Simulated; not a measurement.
# Band structure of KTaO₃

KTaO₃ in the cubic space group Pm3̄m; a = 3.988 Å. The plot shows bands calculated with the PBEsol functional (a plane-wave cutoff of 540 eV and 6 × 6 × 6 k-points). Dots are the computed points. Zero is the top of the valence band.

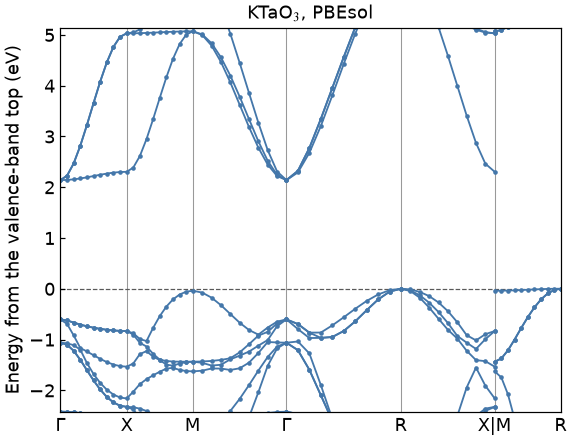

Along this path the valence-band top lies at R and the conduction-band bottom at Γ. The gap between them is 2.14 eV and indirect; the smallest vertical gap is 2.74 eV, at Γ. PBEsol as a rule gives too small a gap, so the measured one is probably larger. No spin–orbit coupling is included, which for Ta changes the bands noticeably.

```
point  highest filled (eV)  lowest empty (eV)  difference (eV)
    Γ                −0.60               2.14             2.74
    X                −0.83               2.30             3.13
    M                −0.04               5.07             5.11
    R                 0.00               6.50             6.50
```

Some of these levels lie outside the frame of the plot.

Cost of the run (SCF, optical response and bands, PBEsol, LAPW, KTaO3, 5 atoms, k-mesh 6×6×6, cutoff 540.3 eV, dense mesh 10×10×10): 36 s of wall time on 4 threads of Intel Xeon Platinum 8581C at 2.10GHz (Emerald Rapids), shared host.
